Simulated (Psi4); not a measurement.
**O3 (SMILES O=[O+][O-]), step by step**

Aim: a geometry optimisation (singlet O3, PBEh-3c/def2-mSVP), then the energy (doublet [O3]+, UPBEh-3c/def2-mSVP), then a structure relaxation (doublet [O3]+, UPBEh-3c/def2-mSVP), then the energy (singlet O3, PBEh-3c/def2-mSVP) of O3. 

Program for the calculation: Psi4 1.11.

**Measured values to compare with.**

NIST CCCBDB quotes, for the gas: dipole moment 0.53 D.

How close the calculation comes is told below.

## (1) Starting point

O3 has 3 atoms, charge 0, and is taken as a singlet. As SMILES, `O=[O+][O-]`. All atoms were displaced at random from a relaxed shape. The run starts from this shape.

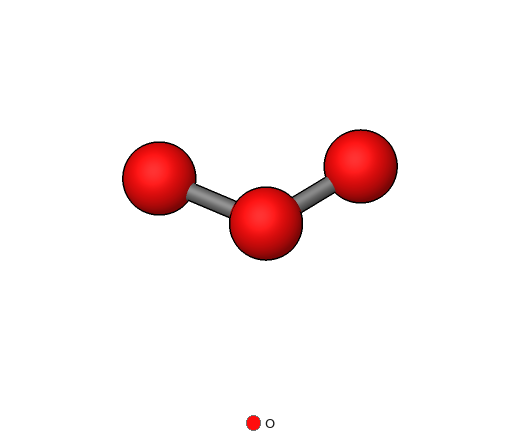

Viewed from a chosen angle; oxygen red.

## (2) A geometry optimisation at PBEh-3c/def2-mSVP (density fitting) (run 1)

Input file calc.in:

```
memory 1.6 GB

molecule geom {
  O      1.59761982    -1.13579343     0.74003376
  O     -0.38930437    -0.76785620    -0.24409403
  O     -1.20631990     1.51548476    -0.40421620
  units bohr
}


energy_value = opt('pbeh-3c')
```

Started as:

```
$ psi4 -i calc.in -o calc.out -n 1
```

calc.out:

```text
[...]
  Running in cs symmetry.
[...]
  Nuclear repulsion =   70.708500892002604
[...]
  Multiplicity = 1
[...]
  Nalpha       = 12
  Nbeta        = 12
[...]
    Number of basis functions: 45
[...]
   @DF-RKS iter   1:  -224.77951164089370   -1.33738e-01   1.83244e-02 ADIIS/DIIS
[...]
   @DF-RKS iter   8:  -224.92858270383607    2.84217e-14   2.41703e-09 DIIS
[...]
  @DF-RKS Final Energy:  -224.92858270383607
   => Energetics <=
    Nuclear Repulsion Energy =             71.0806213879366737
    One-Electron Energy =                -449.7762957841562184
    Two-Electron Energy =                 168.6139192948016898
    DFT Exchange-Correlation Energy =     -14.8508865351109876
    Empirical Dispersion Energy =           0.0040589326927706
    VV10 Nonlocal Energy =                  0.0000000000000000
    Total Energy =                       -224.9285827038360708
[...]
  -Total Gradient:
     Atom            X                  Y                   Z
    ------   -----------------  -----------------  -----------------
       1        0.000006749824     0.000019410834     0.000000000000
       2       -0.000040338765     0.000026905100     0.000000000000
       3        0.000035740345    -0.000043826732     0.000000000000
[...]
    Final optimized geometry and variables:
    Molecular point group: cs
    Full point group: Cs
    Geometry (in Bohr), charge = 0, multiplicity = 1:
    O            1.768542448811    -1.006204609328     0.000000000000
    O           -0.521449278383    -0.601519686856     0.000000000000
    O           -1.247093170429     1.607724296184     0.000000000000
    Psi4 run time: 0:00:07.69
[...]
```

The script printed:

```text
Optimizer: Optimization complete!
```

Run time: 8.7 s. Hardware: 1 thread of AMD EPYC 9R45 (Zen 5), shared host; peak memory 0.31 GiB.

The path in brief:

```
step  energy from the first frame kept (eV)  largest force (eV/Å)
   0                                 0.0000                3.9306
   1                                -0.0901                1.7998
   2                                -0.1057                0.8815
   3                                -0.1131                0.1370
   4                                -0.1136                0.0178
   5                                -0.1136                0.0029
```

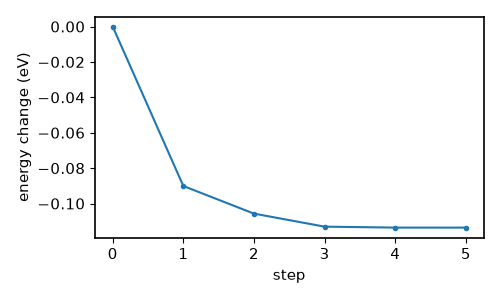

Energy along the run.

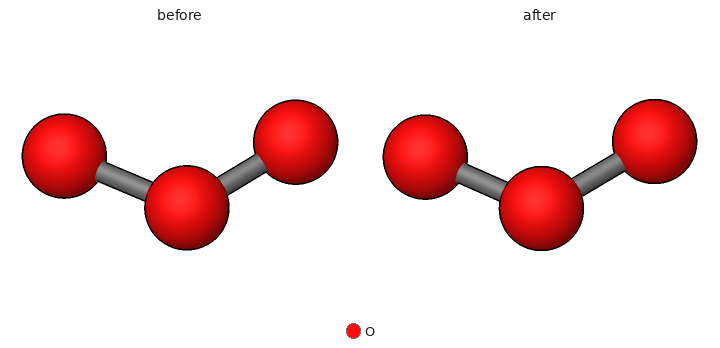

Before and after, at one scale.

After the run. Bond lengths: O1–O2 1.231 Å, O2–O3 1.231 Å. Angles: O1–O2–O3 118.2°.

## (3) The doublet cation: a single-point energy at UPBEh-3c/def2-mSVP (density fitting) (run 2)

Input file o3.xyz:

```xyz
3
O3
O      0.856622    -0.598186     0.397720
O     -0.230001    -0.385140    -0.139130
O     -0.625564     0.777918    -0.210052
```

Input file run.py:

```python
import psi4

psi4.set_memory(1600000000)
psi4.set_num_threads(1)
psi4.set_output_file('psi4.out', False)

with open('o3.xyz') as f:
    atoms = ''.join(f.readlines()[2:])
molecule = psi4.geometry('1 2\n' + atoms + 'symmetry c1')

psi4.set_options(dict(reference='uks'))

energy_value, wavefunction = psi4.energy("pbeh-3c", return_wfn=True)
print('E =', round(energy_value, 9))
```

Started as:

```
$ python run.py
```

psi4.out:

```text
[...]
  Running in c1 symmetry.
[...]
  Nuclear repulsion =   71.080627383945412
[...]
  Multiplicity = 2
[...]
  Nalpha       = 12
  Nbeta        = 11
[...]
    Number of basis functions: 45
[...]
   @DF-UKS iter   1:  -224.24611957895556    4.22291e-01   1.60276e-02 DIIS/ADIIS
[...]
   @DF-UKS iter  11:  -224.44301182872817   -1.50876e-08   3.82458e-07 DIIS
[...]
   @S^2 Observed:                7.650983527E-01
[...]
  @DF-UKS Final Energy:  -224.44301182872817
   => Energetics <=
    Nuclear Repulsion Energy =             71.0806273839454121
    One-Electron Energy =                -440.1658782306404873
    Two-Electron Energy =                 159.1835791307999557
    DFT Exchange-Correlation Energy =     -14.5453990455226041
    Empirical Dispersion Energy =           0.0040589326895718
    VV10 Nonlocal Energy =                  0.0000000000000000
    Total Energy =                       -224.4430118287281744
[...]
 Multipole Moments:
 ------------------------------------------------------------------------------------
     Multipole            Electronic (a.u.)      Nuclear  (a.u.)        Total (a.u.)
 ------------------------------------------------------------------------------------
 L = 1.  Multiply by 2.5417464519 to convert [e a0] to [Debye]
 Dipole X            :         -0.0584679            0.0000000           -0.0584679
 Dipole Y            :         -0.0673085            0.0000000           -0.0673085
 Dipole Z            :         -0.0000000           -0.0000000           -0.0000000
 Magnitude           :                                                    0.0891568
[...]
```

The script printed:

```text
E = -224.443011829
```

Wall time 3.3 s (1 thread of AMD EPYC 9R45 (Zen 5), shared host); peak memory 0.28 GiB.

## (4) The doublet cation: a geometry optimisation at UPBEh-3c/def2-mSVP (density fitting) (run 3)

o3.xyz is that of step 3.

Input file calc.py:

```python
import psi4

psi4.set_memory(1600000000)
psi4.set_num_threads(1)
psi4.set_output_file('output.dat', False)

with open('o3.xyz') as f:
    atoms = ''.join(f.readlines()[2:])
molecule = psi4.geometry('1 2\n' + atoms + 'symmetry c1')

psi4.set_options({
    'reference': 'uks',
})

e = psi4.optimize("PBEH-3C", molecule=molecule)
print('E =', round(e, 9))
print(molecule.to_string(dtype='xyz', units='Angstrom'))
for k, v in sorted(psi4.core.scalar_variables().items()):
    print(f'{k:45s} {v:18.10f}')
```

Started as:

```
$ python calc.py
```

output.dat:

```text
[...]
  Running in c1 symmetry.
[...]
  Nuclear repulsion =   71.080627383945412
[...]
  Multiplicity = 2
[...]
  Nalpha       = 12
  Nbeta        = 11
[...]
    Number of basis functions: 45
[...]
   @DF-UKS iter   1:  -224.24611957895556    4.22291e-01   1.60276e-02 DIIS/ADIIS
[...]
   @DF-UKS iter   8:  -224.46146210361789   -2.35900e-12   6.70580e-09 DIIS
[...]
   @S^2 Observed:                7.591681263E-01
[...]
  @DF-UKS Final Energy:  -224.46146210361789
   => Energetics <=
    Nuclear Repulsion Energy =             72.4252913614706415
    One-Electron Energy =                -442.5661018774550826
    Two-Electron Energy =                 160.2558966219675654
    DFT Exchange-Correlation Energy =     -14.5801116659572543
    Empirical Dispersion Energy =           0.0035634563562127
    VV10 Nonlocal Energy =                  0.0000000000000000
    Total Energy =                       -224.4614621036178903
[...]
  -Total Gradient:
     Atom            X                  Y                   Z
    ------   -----------------  -----------------  -----------------
       1       -0.000119720740    -0.000021465971     0.000000000000
       2        0.000118658631     0.000139433350     0.000000000000
       3       -0.000003413123    -0.000123131566     0.000000000000
[...]
    Final optimized geometry and variables:
    Molecular point group: c1
    Full point group: Cs
    Geometry (in Angstrom), charge = 1, multiplicity = 2:
    O            0.928980083632    -0.607431015657     0.000000000000
    O           -0.195803188571    -0.225888318213    -0.000000000000
    O           -0.733176895061     0.833319333870     0.000000000000
[...]
```

Standard output:

```text
Optimizer: Optimization complete!
E = -224.461462104
3
1 2 O3
O                     0.928980083632    -0.607431015657     0.000000000000
O                    -0.195803188571    -0.225888318213     0.000000000000
O                    -0.733176895061     0.833319333870     0.000000000000

CURRENT ENERGY                                   -224.4614621036
CURRENT REFERENCE ENERGY                         -224.4614621036
DD SOLVATION ENERGY                                 0.0000000000
DFT FUNCTIONAL TOTAL ENERGY                      -224.4650255600
DFT TOTAL ENERGY                                 -224.4614621036
DFT VV10 ENERGY                                     0.0000000000
DFT XC ENERGY                                     -14.5801116660
DISPERSION CORRECTION ENERGY                       -0.0003937849
GRID ELECTRONS ALPHA                               12.0000002971
GRID ELECTRONS BETA                                11.0000001729
GRID ELECTRONS TOTAL                               23.0000004700
NUCLEAR REPULSION ENERGY                           72.4252913615
ONE-ELECTRON ENERGY                              -442.5661018775
OPTIMIZATION ITERATIONS                             6.0000000000
PBEH3C DISPERSION CORRECTION ENERGY                -0.0003937849
PCM POLARIZATION ENERGY                             0.0000000000
PE ENERGY                                           0.0000000000
SCF ITERATION ENERGY                             -224.4614621036
SCF ITERATIONS                                      8.0000000000
SCF TOTAL ENERGY                                 -224.4614621036
TWO-ELECTRON ENERGY                               160.2558966220
XC GRID RADIAL POINTS                              75.0000000000
XC GRID SPHERICAL POINTS                          302.0000000000
XC GRID TOTAL POINTS                            62303.0000000000
```

Wall time 13 s (1 thread of AMD EPYC 9R45 (Zen 5), shared host); peak memory 0.31 GiB.

Step by step:

```
step  energy from the first frame kept (eV)  largest force (eV/Å)
   0                                 0.0000                5.7313
   1                                -0.4126                2.2793
   2                                -0.4960                0.4769
   3                                -0.5017                0.1443
   4                                -0.5020                0.0316
   5                                -0.5021                0.0094
```

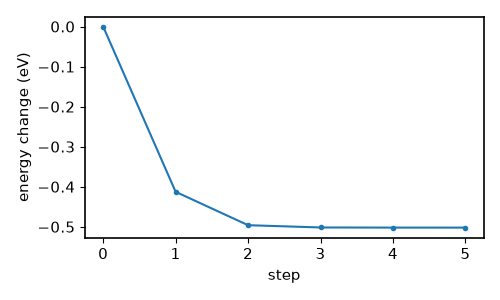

Energy along the run.

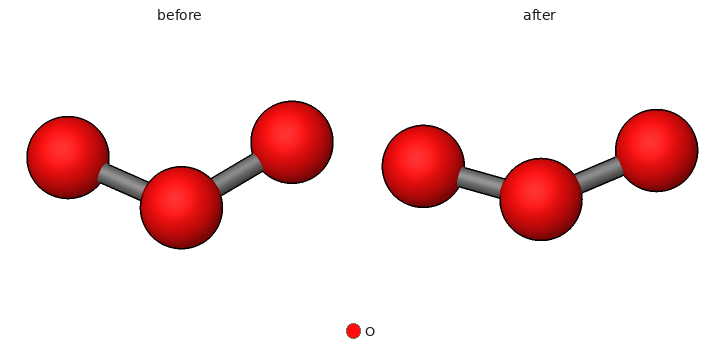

Before and after, at one scale.

After the run. Bond lengths: O1–O2 1.188 Å, O2–O3 1.188 Å. Angles: O1–O2–O3 135.6°.

## (5) A single-point energy at PBEh-3c/def2-mSVP (density fitting) (run 4)

Input file job.inp:

```
memory 1600 mb

molecule system {
  0 1
  O      0.853987    -0.672771     0.387804
  O     -0.163103    -0.293194    -0.094028
  O     -0.689827     0.760556    -0.245238
  symmetry c1
}

set {
  reference rks
}

e = energy("pbeh-3c")
```

Started as:

```
$ psi4 job.inp job.out -n 1
```

job.out:

```text
[...]
  Running in c1 symmetry.
[...]
  Nuclear repulsion =   72.425277384518139
[...]
  Multiplicity = 1
[...]
  Nalpha       = 12
  Nbeta        = 12
[...]
    Number of basis functions: 45
[...]
   @DF-RKS iter   1:  -224.79385108570264    7.77764e-02   1.26206e-02 DIIS/ADIIS
[...]
   @DF-RKS iter   9:  -224.90201042625526   -2.82299e-09   1.74538e-07 DIIS
[...]
  @DF-RKS Final Energy:  -224.90201042625526
   => Energetics <=
    Nuclear Repulsion Energy =             72.4252773845181395
    One-Electron Energy =                -452.2183774609263764
    Two-Electron Energy =                 169.7806902019089250
    DFT Exchange-Correlation Energy =     -14.8931640075238239
    Empirical Dispersion Energy =           0.0035634557678818
    VV10 Nonlocal Energy =                  0.0000000000000000
    Total Energy =                       -224.9020104262552593
[...]
 Multipole Moments:
 ------------------------------------------------------------------------------------
     Multipole            Electronic (a.u.)      Nuclear  (a.u.)        Total (a.u.)
 ------------------------------------------------------------------------------------
 L = 1.  Multiply by 2.5417464519 to convert [e a0] to [Debye]
 Dipole X            :         -0.0911869            0.0000000           -0.0911869
 Dipole Y            :         -0.1051757            0.0000000           -0.1051757
 Dipole Z            :          0.0000000            0.0000000            0.0000000
 Magnitude           :                                                    0.1392012
[...]
```

Wall time 3 s (1 thread of AMD EPYC 9R45 (Zen 5), shared host); peak memory 0.28 GiB.

## (6) Summary of results

| quantity | value |
| --- | --- |
| run 1, PBEh-3c/def2-mSVP: total energy at the end | -224.92858 Eh |
| run 1, PBEh-3c/def2-mSVP: dipole moment | 0.68 D |
| run 1, PBEh-3c/def2-mSVP: HOMO energy | -10.75 eV |
| run 1, PBEh-3c/def2-mSVP: LUMO energy | -3.85 eV |
| run 1, PBEh-3c/def2-mSVP: HOMO–LUMO gap | 6.90 eV |
| doublet cation, run 2: total energy | -224.44301 Eh |
| doublet cation, run 2: HOMO energy (highest over α and β) | -20.17 eV |
| doublet cation, run 2: LUMO energy (lowest over α and β) | -15.66 eV |
| doublet cation, run 2: ⟨S²⟩ | 0.765 |
| doublet cation, run 3: total energy at the end | -224.46146 Eh |
| doublet cation, run 3: HOMO energy (highest over α and β) | -20.82 eV |
| doublet cation, run 3: LUMO energy (lowest over α and β) | -14.47 eV |
| doublet cation, run 3: ⟨S²⟩ | 0.759 |
| run 4, PBEh-3c/def2-mSVP: total energy | -224.90201 Eh |
| run 4, PBEh-3c/def2-mSVP: dipole moment | 0.35 D |
| run 4, PBEh-3c/def2-mSVP: HOMO energy | -9.50 eV |
| run 4, PBEh-3c/def2-mSVP: LUMO energy | -3.15 eV |
| run 4, PBEh-3c/def2-mSVP: HOMO–LUMO gap | 6.35 eV |
| adiabatic ionisation energy (to the doublet cation, no zero-point term) | 12.711 eV |

In words: The adiabatic ionisation energy (to the doublet cation, no zero-point term) is 12.71 eV (1226 kJ/mol). The optimisation (run 1, PBEh-3c/def2-mSVP) took 6 steps and changed the energy by -0.114 eV. At PBEh-3c/def2-mSVP: The measured dipole moment is 0.53 D (NIST CCCBDB); the computed value is 0.15 D (28 %) too high. The optimisation (doublet cation, run 3) took 6 steps and changed the energy by -0.502 eV.
